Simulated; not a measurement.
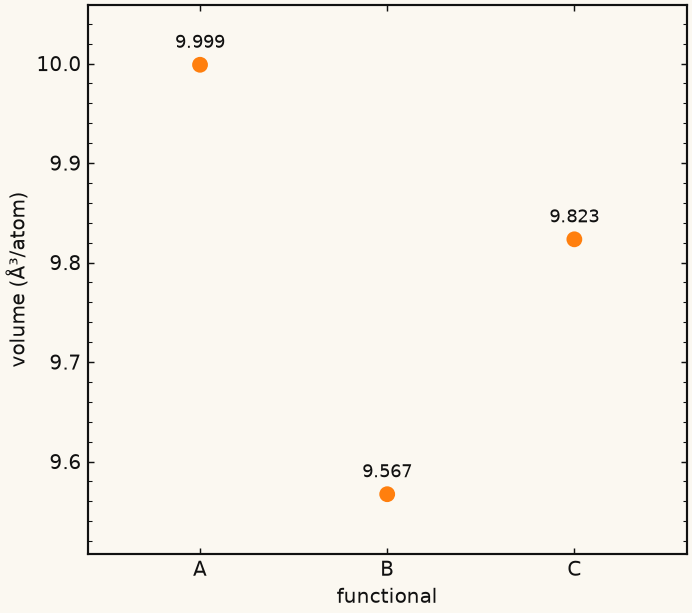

The picture above shows the volume by functional for FeO, space group R-3m (No. 166). The labels are replaced by letters. In alphabetical order the cases are: PBE; PBE+D3(BJ); PBEsol.

Cell as given: a = 3.070 Å, b = 3.070 Å, c = 3.070 Å, α = 59.31°, β = 59.31°, γ = 59.31°; 2 atoms.

Calculation: volume and cell lengths of one structure relaxed by several density functionals; plane waves with PAW datasets, Γ-centred k mesh. All runs: collinear spin. The state reached is ferromagnetic.

occupations Gaussian; smearing width 0.1 eV.

The space group named is that of the starting cell.

**Which letter stands for which functional?**

A: PBE (10.00 Å³/atom); B: PBEsol (9.57 Å³/atom); C: PBE+D3(BJ) (9.82 Å³/atom).

Limits of the calculation: another magnetic order may lie lower.

Run times: 3 of the runs behind this (inputs of 2 atoms) needed 2.3 to 3.8 min of wall time each, on one thread of Arm Neoverse V2 or Intel Xeon Platinum 8175M (Skylake/Cascade Lake). The hosts were shared, and the program was a development build.
